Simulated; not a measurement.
# Neighbours in CsLiMoO₄, shell by shell

CsLiMoO₄ in the cubic space group F4̄3m, with a = 8.404 Å. The picture shows the structure after relaxing cell and atoms with PBEsol.

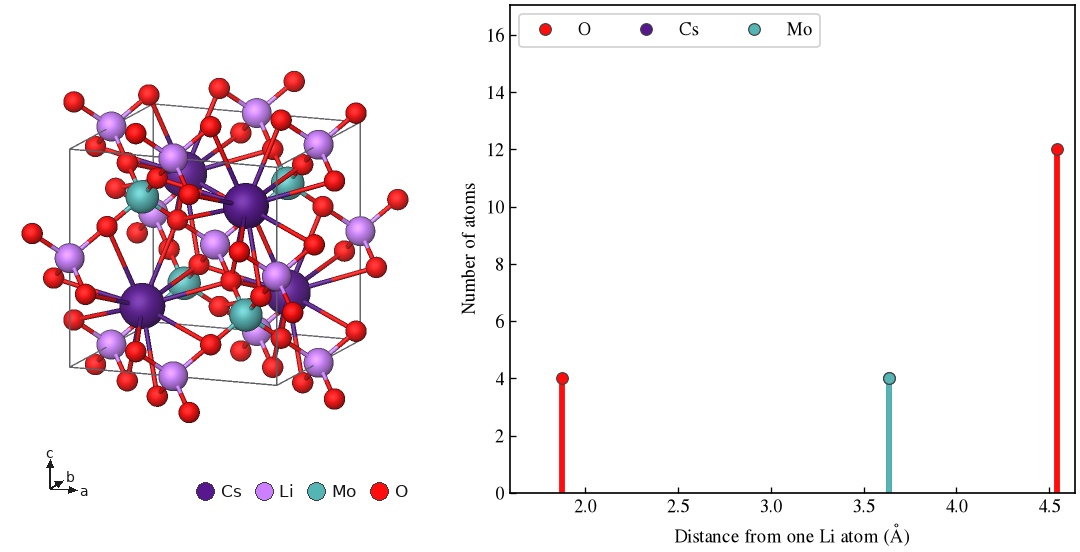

Counting outward from one Li, the atoms come in shells: 4 O at 1.87 Å, 4 Cs at 3.64 Å, 4 Mo at 3.64 Å and 12 O at 4.54 Å. A pair distribution function has its peaks at these distances, each broadened by the atoms' motion.

| distance (Å) | element | atoms |
| --- | --- | --- |
| 1.875 | O | 4 |
| 3.639 | Cs | 4 |
| 3.639 | Mo | 4 |
| 4.542 | O | 12 |

The structure is taken as given: this run doesn't tell whether it is the form that the compound takes at room conditions.

The run (cell relaxation, PBEsol, CsLiMoO4, 7 atoms, k-mesh 4×4×4, cutoff 420 eV) took 4.8 s on 8 threads of Arm Neoverse N1, shared host.
